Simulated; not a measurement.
Geometry relaxation, with input and output: SiO2

System: SiO2 (12 atoms in the cell).
Method: DFT LDA, scalar-relativistic, plane waves, PAW, no spin polarisation.

The structure derives from a Materials Project entry. It belongs to a series of runs on one base structure; here: cell and atoms relaxed tightly for response.

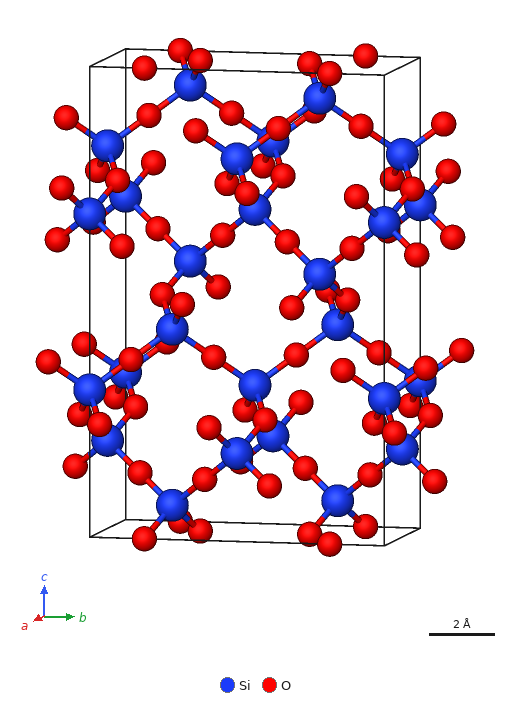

Fig. 1: The starting structure (ball-and-stick view of the cell 4 times as large as that of the calculation, set on its symmetry axes, seen slightly off an axis; bonded neighbours outside the cell are drawn too). An atom can appear more than once, as a periodic image. Near neighbours in the periodic cell (some may lie outside the picture): Si has 4 O at 1.60 to 1.61 Å; O has 2 Si at 1.60 to 1.61 Å.

### The input
```yaml
crystal:
  lattice:
    - [0.0, 4.6987278133, 7.3418644221]
    - [2.3472040875, 0.0, 7.3418644221]
    - [2.3472040875, 4.6987278133, 0.0]
  atoms:
    - { symbol: Si, position: [0.5630813687, 0.5630813687, 0.9369186313] }
    - { symbol: Si, position: [0.3130813687, 0.3130813687, 0.6869186313] }
    - { symbol: Si, position: [0.6869186313, 0.6869186313, 0.3130813687] }
    - { symbol: Si, position: [0.9369186313, 0.9369186313, 0.5630813687] }
    - { symbol: O, position: [0.625, 0.125, 0.625] }
    - { symbol: O, position: [0.625, 0.625, 0.125] }
    - { symbol: O, position: [0.625, 0.625, 0.625] }
    - { symbol: O, position: [0.125, 0.625, 0.625] }
    - { symbol: O, position: [0.1856430183, 0.8143569817, 0.1856430183] }
    - { symbol: O, position: [0.8143569817, 0.1856430183, 0.8143569817] }
    - { symbol: O, position: [0.4356430183, 0.0643569817, 0.4356430183] }
    - { symbol: O, position: [0.0643569817, 0.4356430183, 0.0643569817] }
basis:
  ecutwfc: 420
kpoints:
  mp_grid: { grid: [8, 8, 8] }
hamiltonian:
  xc: lda
scf:
  occupations: { method: fixed }
output:
  forces: true
  stress: true
  eigenvalues: true
relax:
  adjacent_minimum: "off"
  f_tol: 0.001
  max_steps: 60
  cell: { stress_tol: 0.01 }
```

Hardware: 4 threads of AMD EPYC (Zen 3), 64 GiB of memory available, shared host.

Command:
```bash
dft run input.yaml --threads 4 --pin off --max-ram 12288MiB --backend cpu --events-out ev --progress --plain --runs-dir out
```

### Log
```
Engine: dft, x86_64-unknown-linux-gnu
Pseudopotentials: kind: paw
Pseudopotential: Si, paw, valence charge 4, recommended cutoff 420 eV (normal), Si.paw
Pseudopotential: O, paw, valence charge 6, recommended cutoff 420 eV (normal), O.paw
Functional definition: SPW92
  exchange = slater_x
  correlation = pw_c
Crystal: 12 atoms, lattice volume = 161.945 Å³
Basis set: ecut = 420 eV, 3161 PW (Γ)
Bands: 44, of which v1, the nominal top of the filled ones, is band 32 counted from 1 (31 counted from 0)
Symmetry: 8 space group operations
Space group: Fddd (ITA 70), of the structure as read, at distance tolerance 5.5e-5 Å
k-points: 95 of 512
Non-local potential: Si, projectors of the file, l = 0: 2, l = 1: 2, l = 2: 2
Non-local potential: O, projectors of the file, l = 0: 2, l = 1: 2, l = 2: 1
PAW form: soft (Blöchl's): semilocal exchange-correlation on the pseudo side does not see the compensation charge
PAW frozen core: Si, regenerated for the run's functional, and the local potential with it (the file was generated under x = pbe(κ = 0.804, μ = 0.2195149727645171), c = pbe(β = 0.06672455060314922))
PAW frozen core: O, regenerated for the run's functional, and the local potential with it (the file was generated under x = pbe(κ = 0.804, μ = 0.2195149727645171), c = pbe(β = 0.06672455060314922))
PAW one-centre angular grid: Si, 110 points (default); XC on 64 Gauss nodes
PAW one-centre angular grid: O, 110 points (default); XC on 64 Gauss nodes
Initial density: superposition of atomic densities (neutral atoms: chi_scale 0, normalization atom), corrected by the library's trained network
Initial wavefunctions: pseudopotential atomic-orbital guess
Functional: x = slater, c = lda
SCF iter   1: F=—  HF=-6890.753792 eV  |F-HF|=—  |Δ(HF+E_count)|=         —  Δρ=1.37e-2  dr2=2.73e-1  ethr=1.77e-3  ⟨swp⟩=4.8  Hψ=18008  notcnv=0  defer=843
preconditioner: auto → Resta (q_TF=auto, 2.337 Å⁻¹)  ε∞=3.0  [insulator: Δε(μ)=5.431 eV  Ē_g=16.499 eV  n_scr=30 (ndim 8)  ℏωp=23.3 eV  f_vac=0.186  ε∞_Penn≈3.0]
SCF iter   2: F=—  HF=-6890.676202 eV  |F-HF|=—  |Δ(HF+E_count)|=   7.76e-2  Δρ=3.63e-3  dr2=7.52e-3  ethr=4.27e-4  ⟨swp⟩=2.0  Hψ=7335  notcnv=0  defer=940
SCF iter   3: F=—  HF=-6890.674224 eV  |F-HF|=—  |Δ(HF+E_count)|=   1.98e-3  Δρ=1.65e-3  dr2=2.70e-3  ethr=1.18e-5  ⟨swp⟩=2.6  Hψ=6236  notcnv=0  defer=949
SCF iter   4: F=—  HF=-6890.673465 eV  |F-HF|=—  |Δ(HF+E_count)|=   7.59e-4  Δρ=1.42e-4  dr2=5.21e-5  ethr=4.23e-6  ⟨swp⟩=3.0  Hψ=6179  notcnv=0  defer=948
SCF iter   5: F=—  HF=-6890.673498 eV  |F-HF|=—  |Δ(HF+E_count)|=   3.30e-5  Δρ=4.44e-5  dr2=2.80e-6  ethr=8.14e-8  ⟨swp⟩=2.5  Hψ=6338  notcnv=0  defer=854
SCF iter   6: F=—  HF=-6890.673498 eV  |F-HF|=—  |Δ(HF+E_count)|=   5.29e-7  Δρ=3.01e-5  dr2=1.05e-6  ethr=4.37e-9  ⟨swp⟩=2.0  Hψ=6609  notcnv=0  defer=860
SCF iter   7: F=-6890.673498 eV  HF=-6890.673498 eV  |F-HF|=1.67e-8  |Δ(HF+E_count)|=   2.32e-7  Δρ=5.25e-6  dr2=2.50e-8  ethr=1.56e-10  ⟨swp⟩=13.9  Hψ=27659  notcnv=0
SCF 1 converged in 7 iterations: F = -6890.673498 eV  dr2 = 2.50e-8
  greatest PAW one-centre occupation: 0.859 electrons in one spin orbital (limit 2), on the O atom at site 11 (counted from 0), in its partial waves of l = 0
relax step   1: F+E_penalty+E_count = -6890.67349792 eV  Δ(F+E_penalty+E_count) = +0.000e0 eV  max|allowed force component| = 2.598e-4 eV/Å  Δτ_max = 0.0000 Å  P = -0.006 GPa  Ω = 161.945 Å³  (7 SCF iters, dr2 threshold 1.00e-7 eV, accepted)
Crystal: 12 atoms, lattice volume = 161.942 Å³
Initial density: handed on by an earlier stage of this run
Initial wavefunctions: those handed on with the density
iter 1 solved again at ethr=9.60e-11 eV; its pass at ethr=3.10e-3 eV (dr2=6.14e-8 eV) is discarded
SCF iter   1: F=—  HF=-6890.673514 eV  |F-HF|=—  |Δ(HF+E_count)|=         —  Δρ=7.42e-6  dr2=5.92e-8  ethr=9.60e-11  ⟨swp⟩=2.9  Hψ=15133  notcnv=0
preconditioner: auto → Resta (q_TF=auto, 2.337 Å⁻¹)  ε∞=3.0  [insulator: Δε(μ)=5.599 eV  Ē_g=16.617 eV  n_scr=30 (ndim 8)  ℏωp=23.3 eV  f_vac=0.172  ε∞_Penn≈3.0]
SCF iter   2: F=—  HF=-6890.673514 eV  |F-HF|=—  |Δ(HF+E_count)|=   3.43e-9  Δρ=3.54e-6  dr2=1.28e-8  ethr=9.26e-11  ⟨swp⟩=2.0  Hψ=5943  notcnv=0
SCF iter   3: F=—  HF=-6890.673514 eV  |F-HF|=—  |Δ(HF+E_count)|=   6.36e-9  Δρ=1.41e-6  dr2=3.12e-9  ethr=2.00e-11  ⟨swp⟩=2.1  Hψ=6667  notcnv=0
SCF iter   4: F=-6890.673514 eV  HF=-6890.673514 eV  |F-HF|=2.27e-11  |Δ(HF+E_count)|=   1.33e-9  Δρ=3.07e-7  dr2=1.71e-10  ethr=1.00e-12  ⟨swp⟩=5.4  Hψ=20760  notcnv=0
SCF 2 converged in 4 iterations: F = -6890.673514 eV  dr2 = 1.71e-10
relax step   2: F+E_penalty+E_count = -6890.67351363 eV  Δ(F+E_penalty+E_count) = -1.571e-5 eV  max|allowed force component| = 1.724e-4 eV/Å  Δτ_max = 0.0000 Å  P = -0.003 GPa  Ω = 161.942 Å³  energy of the carried Pulay correction = +1.545e-5 eV  (4 SCF iters, dr2 threshold 3.17e-10 eV, accepted)
Initial wavefunctions: pseudopotential atomic-orbital guess (no wavefunctions were taken with the density)
iter 1 solved again at ethr=4.38e-8 eV; its pass at ethr=3.10e-3 eV (dr2=2.80e-5 eV) is discarded
SCF iter   1: F=—  HF=-6890.673503 eV  |F-HF|=—  |Δ(HF+E_count)|=         —  Δρ=4.36e-7  dr2=2.47e-10  ethr=4.38e-8  ⟨swp⟩=3.4  Hψ=29290  notcnv=0  defer=950
eigensolver tolerance schedule: the retry pair's looser diagonalisation over-reported the residual by 113360.70 of it (diagonalisation noise at an unbounded share of the residual, at the tolerance the schedule requests for it); recorded, not acted on — ethr = c·dr2/N_el stays at c = 1.0e-1
preconditioner: auto → Resta (q_TF=auto, 2.337 Å⁻¹)  ε∞=3.0  [insulator: Δε(μ)=5.599 eV  Ē_g=16.629 eV  n_scr=30 (ndim 8)  ℏωp=23.3 eV  f_vac=0.172  ε∞_Penn≈3.0]
SCF iter   2: F=—  HF=-6890.673511 eV  |F-HF|=—  |Δ(HF+E_count)|=   7.24e-6  Δρ=2.57e-7  dr2=8.31e-11  ethr=1.00e-12  ⟨swp⟩=4.0  Hψ=10814  notcnv=0  defer=940
SCF iter   3: F=—  HF=-6890.673511 eV  |F-HF|=—  |Δ(HF+E_count)|=  1.18e-11  Δρ=1.34e-7  dr2=3.22e-11  ethr=1.00e-12  ⟨swp⟩=1.0  Hψ=3724  notcnv=0  defer=940
SCF iter   4: F=—  HF=-6890.673511 eV  |F-HF|=—  |Δ(HF+E_count)|=  1.73e-11  Δρ=8.76e-8  dr2=8.76e-12  ethr=1.00e-12  ⟨swp⟩=1.0  Hψ=3724  notcnv=0  defer=940
SCF iter   5: F=-6890.673511 eV  HF=-6890.673511 eV  |F-HF|=1.82e-12  |Δ(HF+E_count)|=  2.73e-12  Δρ=4.62e-8  dr2=1.17e-12  ethr=1.00e-12  ⟨swp⟩=15.9  Hψ=27427  notcnv=0
SCF 3 converged in 5 iterations: F = -6890.673511 eV  dr2 = 1.17e-12
relax step   3: F+E_penalty+E_count = -6890.67351059 eV  Δ(F+E_penalty+E_count) = +3.040e-6 eV  max|allowed force component| = 1.690e-4 eV/Å  Δτ_max = 0.0000 Å  P = -0.003 GPa  Ω = 161.942 Å³  stress off target by 7.05e-3 GPa  SCF on the basis re-selected at this cell (its energy is not comparable with the rows above)  (5 SCF iters)
```

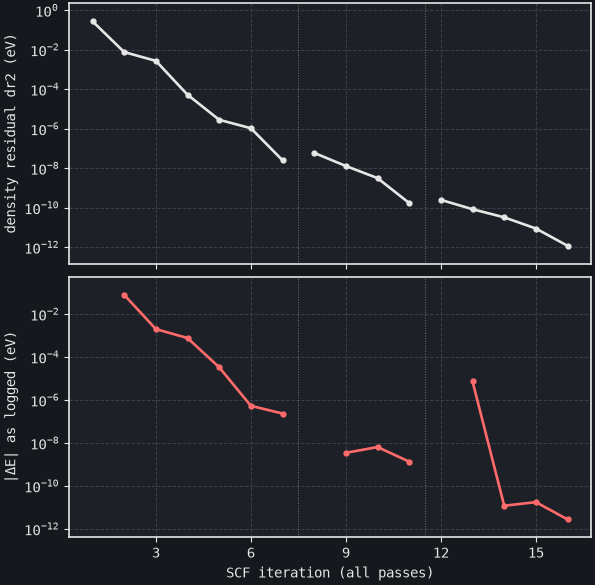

Fig. 2: Convergence of the self-consistent field: density residual dr2 and size of the energy change against the SCF iteration. The dotted lines part the SCF passes of the relaxation: geometry steps, rejected trials and re-solves on a re-selected basis. The passes take 7, 4 and 5 iterations.

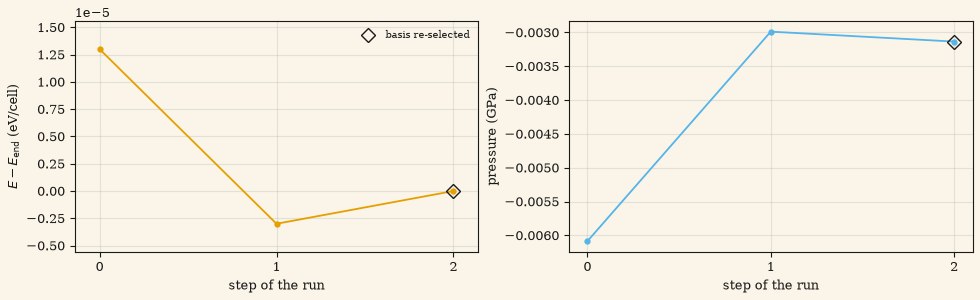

Fig. 3: Progress of the relaxation, step by step (the first geometry is step 0 here and step 1 in the log). After 1 geometry step the energy has fallen by next to nothing (0.0 meV per cell of the calculation). The largest force component goes from 0.00026 to 0.00017 eV/Å. Pressure: −0.01 GPa at the start and 0.00 GPa at the end. The atoms keep their places (all moves are under 0.005 Å). The cell doesn't change. The space group stays Fddd (No. 70). A last SCF at the same geometry on a re-selected plane-wave basis shifts the energy by +0.0 meV per cell of the calculation.

```
basis re-selected at this cell: Δ(F+E_penalty+E_count) = +3.040e-6 eV, ΔP = -0.000 GPa vs the last step (what re-selecting the basis moved, of the pressure what is left beyond the Pulay correction that the steps carried, after the strain that the cell walked since its last selection, with what the two solves' SCF thresholds leave and, on support functions, any second-order correction that the steps lacked; it is no measure of the basis error at this ecutwfc). This SCF's stress stands 7.05e-3 GPa from its target on what of the cell is left free (relax.cell.stress_tol is 1.00e-2 GPa) and its largest allowed force component is 1.69e-4 eV/Å (relax.f_tol is 1.00e-3 eV/Å): within both
SCF converged after 5 iterations
Free energy (F): -6890.673511 eV
Harris-Foulkes:  -6890.673511 eV  (|F-HF|=1.82e-12)
Internal energy: -6890.673511 eV  (E = F + TS)
E sigma→0 (E₀):  -6890.673511 eV
Fermi energy:    1.558301 eV
--- Per-component energies (eV) ---
  E_band       = -338.755420
  E_kinetic    = 1603.816850
  E_local      = -4249.249568  (includes V_loc(G=0)·N_el)
  E_nonlocal   = 502.567741
  E_hartree    = 1531.304633
  E_xc         = -803.054149
  E_vxc        = -939.757984  (∫ρ·V_xc dr)
  E_paw        = -3132.866630  (= ΣΔE_a)
  E_vpaw       = -318.763088  (= ΣTr[D̂ρ^β])
  E_aug_tail   = 0.021342  (compensation charges beyond the density's cutoff)
  E_ewald      = -2344.326425
  E_core_change = 1.112695  (= ΣΔE_core)
  E_smearing   = -0.000000  (= −TS)
  E_closure    = -0.000000  (closes the sum)
  Σ components = -6890.673511   (vs F -6890.673511, Δ=0.00e0)
--- Forces (eV/Å), atoms counted from 1 ---
  atom   1  Si    -0.00000000     0.00000000    -0.00016902
  atom   2  Si     0.00000000    -0.00000000    -0.00016902
  atom   3  Si     0.00000000    -0.00000000     0.00016902
  atom   4  Si    -0.00000000     0.00000000     0.00016902
  atom   5  O      0.00000000     0.00000000     0.00000000
  atom   6  O      0.00000000     0.00000000    -0.00000000
  atom   7  O      0.00000000    -0.00000000    -0.00000000
  atom   8  O      0.00000000     0.00000000     0.00000000
  atom   9  O      0.00000000    -0.00003967     0.00000000
  atom  10  O     -0.00000000     0.00003967     0.00000000
  atom  11  O      0.00000000    -0.00003967    -0.00000000
  atom  12  O     -0.00000000     0.00003967     0.00000000
  max |Σ_I F_I| component: 6.51e-19 eV/Å
--- Stress (GPa, compression-positive) ---
       -0.007052       0.000000      -0.000000
        0.000000      -0.003335      -0.000000
       -0.000000      -0.000000       0.000983
  P = ⅓ Tr σ = -0.0031 GPa (-0.031 kbar)
--- Band table (eV; the first three rows and the last of 95) ---
  k-point 0: bands = ["-17.6639", "-16.6930", "-16.6926", "-15.5460", "-15.5004", "-15.4064", "-15.3864", "-15.3776", "-8.1079", "-6.2533", "-5.3249", "-4.4036", "-4.2640", "-3.8538", "-3.6035", "-3.4007", "-1.6455", "-1.1441", "-1.1328", "-1.0960", "-0.8807", "-0.6510", "-0.5802", "-0.2357", "-0.1922", "-0.0785", "0.3718", "0.7636", "0.9436", "1.1233", "1.5382", "1.5583", "7.1576", "9.6990", "9.7072", "10.1106", "10.1616", "11.2146", "11.5839", "11.8544", "12.6199", "13.1404", "13.2181", "13.8211"]
  k-point 1: bands = ["-17.6097", "-16.7858", "-16.5817", "-15.5880", "-15.5152", "-15.4290", "-15.4053", "-15.3989", "-7.9618", "-6.3297", "-5.3854", "-4.3331", "-4.1786", "-3.8448", "-3.6673", "-3.4238", "-1.6658", "-1.3929", "-1.1068", "-1.0688", "-0.6989", "-0.5684", "-0.5190", "-0.3086", "-0.2262", "-0.1382", "0.4510", "0.7580", "0.9022", "1.1287", "1.4616", "1.5112", "7.4214", "9.8393", "9.9035", "10.0996", "10.3657", "11.1840", "11.5624", "11.9652", "12.2802", "12.9356", "12.9562", "13.3826"]
  k-point 2: bands = ["-17.4574", "-16.8401", "-16.4917", "-15.7927", "-15.5264", "-15.4629", "-15.4359", "-15.4151", "-7.5989", "-6.4635", "-5.4961", "-4.3640", "-3.9775", "-3.8532", "-3.6954", "-3.4549", "-1.7068", "-1.6113", "-1.0550", "-0.9945", "-0.8530", "-0.6026", "-0.4669", "-0.2507", "-0.1936", "-0.0131", "0.5395", "0.7422", "0.8002", "1.1374", "1.3254", "1.3985", "8.1032", "10.1801", "10.2442", "10.4374", "10.7209", "11.0278", "11.5179", "11.7792", "12.1871", "12.2222", "12.7324", "13.2692"]
  k-point 94: bands = ["-17.3997", "-17.3997", "-15.8360", "-15.8360", "-15.5237", "-15.5237", "-15.3816", "-15.3816", "-7.4220", "-7.4220", "-4.3306", "-4.3306", "-4.2478", "-4.2478", "-3.6471", "-3.6471", "-1.4308", "-1.4308", "-0.8401", "-0.8401", "-0.7321", "-0.7321", "-0.5514", "-0.5514", "-0.2310", "-0.2310", "0.7598", "0.7598", "0.9260", "0.9260", "1.4050", "1.4050", "8.3075", "8.3075", "10.1624", "10.1624", "10.6675", "10.6675", "11.6280", "11.6280", "12.4652", "12.4652", "13.6157", "13.6157"]
--- Relaxed structure (2 steps of the walk, 2 accepted, 1 SCFs on fresh bases) ---
  F+E_penalty+E_count = -6890.67351059 eV   max|allowed force component| = 1.690e-4 eV/Å   (the final SCF, on the basis selected at the relaxed cell)
  cell:  # Å, volume = 161.9418 Å³
    - [3.6058115878421606e-34, 4.698668117408568, 7.341972402334143]
    - [2.3471530756008963, 8.162418067259501e-22, 7.341972402334143]
    - [2.3471530756008963, 4.698668117408568, 5.223874834976206e-22]
  atoms:
    - { symbol: Si, position: [0.5630812882388586, 0.5630812882388584, 0.9369187117611415] }
    - { symbol: Si, position: [0.3130812882388585, 0.3130812882388585, 0.6869187117611415] }
    - { symbol: Si, position: [0.6869187117611415, 0.6869187117611415, 0.3130812882388585] }
    - { symbol: Si, position: [0.9369187117611415, 0.9369187117611413, 0.5630812882388586] }
    - { symbol: O, position: [0.625, 0.12499999999999994, 0.625] }
    - { symbol: O, position: [0.625, 0.625, 0.125] }
    - { symbol: O, position: [0.6250000000000001, 0.6249999999999999, 0.625] }
    - { symbol: O, position: [0.1250000000000001, 0.6249999999999999, 0.6249999999999999] }
    - { symbol: O, position: [0.1856414096115815, 0.8143585903884185, 0.1856414096115815] }
    - { symbol: O, position: [0.8143585903884184, 0.1856414096115816, 0.8143585903884185] }
    - { symbol: O, position: [0.43564140961158165, 0.06435859038841846, 0.43564140961158154] }
    - { symbol: O, position: [0.06435859038841851, 0.4356414096115816, 0.0643585903884184] }
```

### Trajectory as extended XYZ (Å, eV, eV/Å), 3 frames, from step=1 to step=3
```
12
Lattice="0.0000 4.6987 7.3419 2.3472 0.0000 7.3419 2.3472 4.6987 0.0000" Properties=species:S:1:pos:R:3:forces:R:3 step=1 energy=-6890.67350 pressure_GPa=-0.01
Si    3.5208    7.0481    8.2681    0.0000   0.0000  -0.0003
Si    2.3472    4.6987    4.5972    0.0000   0.0000  -0.0003
Si    2.3472    4.6987   10.0865    0.0000   0.0000   0.0003
Si    3.5208    7.0481   13.7575    0.0000   0.0000   0.0003
O     1.7604    5.8734    5.5064    0.0000   0.0000   0.0000
O     1.7604    3.5240    9.1773    0.0000   0.0000   0.0000
O     2.9340    5.8734    9.1773    0.0000   0.0000   0.0000
O     2.9340    3.5240    5.5064    0.0000   0.0000   0.0000
O     2.3472    1.7446    7.3419    0.0000   0.0001   0.0000
O     2.3472    7.6529    7.3419    0.0000  -0.0001   0.0000
O     1.1736    4.0939    3.6709    0.0000   0.0001   0.0000
O     1.1736    0.6048    3.6709    0.0000  -0.0001   0.0000
12
Lattice="0.0000 4.6987 7.3420 2.3472 0.0000 7.3420 2.3472 4.6987 0.0000" Properties=species:S:1:pos:R:3:forces:R:3 step=2 energy=-6890.67351 pressure_GPa=-0.00
Si    3.5207    7.0480    8.2683    0.0000   0.0000  -0.0002
Si    2.3472    4.6987    4.5973    0.0000   0.0000  -0.0002
Si    2.3472    4.6987   10.0867    0.0000   0.0000   0.0002
Si    3.5207    7.0480   13.7577    0.0000   0.0000   0.0002
O     1.7604    5.8733    5.5065    0.0000   0.0000   0.0000
O     1.7604    3.5240    9.1775    0.0000   0.0000   0.0000
O     2.9339    5.8733    9.1775    0.0000   0.0000   0.0000
O     2.9339    3.5240    5.5065    0.0000   0.0000   0.0000
O     2.3472    1.7445    7.3420    0.0000   0.0000   0.0000
O     2.3472    7.6528    7.3420    0.0000   0.0000   0.0000
O     1.1736    4.0939    3.6710    0.0000   0.0000   0.0000
O     1.1736    0.6048    3.6710    0.0000   0.0000   0.0000
12
Lattice="0.0000 4.6987 7.3420 2.3472 0.0000 7.3420 2.3472 4.6987 0.0000" Properties=species:S:1:pos:R:3:forces:R:3 step=3 energy=-6890.67351 pressure_GPa=-0.00
Si    3.5207    7.0480    8.2683    0.0000   0.0000  -0.0002
Si    2.3472    4.6987    4.5973    0.0000   0.0000  -0.0002
Si    2.3472    4.6987   10.0867    0.0000   0.0000   0.0002
Si    3.5207    7.0480   13.7577    0.0000   0.0000   0.0002
O     1.7604    5.8733    5.5065    0.0000   0.0000   0.0000
O     1.7604    3.5240    9.1775    0.0000   0.0000   0.0000
O     2.9339    5.8733    9.1775    0.0000   0.0000   0.0000
O     2.9339    3.5240    5.5065    0.0000   0.0000   0.0000
O     2.3472    1.7445    7.3420    0.0000   0.0000   0.0000
O     2.3472    7.6528    7.3420    0.0000   0.0000   0.0000
O     1.1736    4.0939    3.6710    0.0000   0.0000   0.0000
O     1.1736    0.6048    3.6710    0.0000   0.0000   0.0000
```

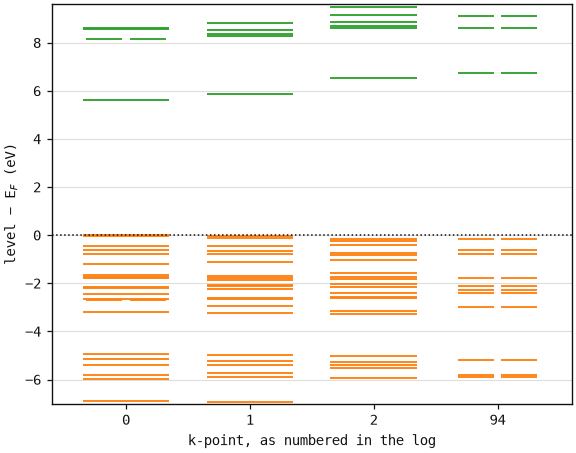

Fig. 4: Kohn–Sham levels near the Fermi level (dotted) at the few k-points that the log prints; levels within 0.02 eV of each other stand side by side. Among these points the highest filled and lowest empty levels are 5.60 eV apart, which is the gap on the mesh.

### Summary

```csv
quantity,value
outcome,converged
space group (tolerance 0.01 Å),Fddd (70)
electrons treated,64
free energy,−6890.6735 eV
Fermi energy,1.558 eV
gap on the k-point mesh,5.60 eV
pressure,0.00 GPa
final volume,161.94 Å³
largest force (length of the vector) at the end,under 0.001 eV/Å
final cell,"a = 8.717 Å, b = 7.708 Å, c = 5.252 Å, α = 82.18°, β = 61.17°, γ = 36.65°"
wall time,50 s (CPU time 3.2 min)
peak memory,0.86 GiB
```
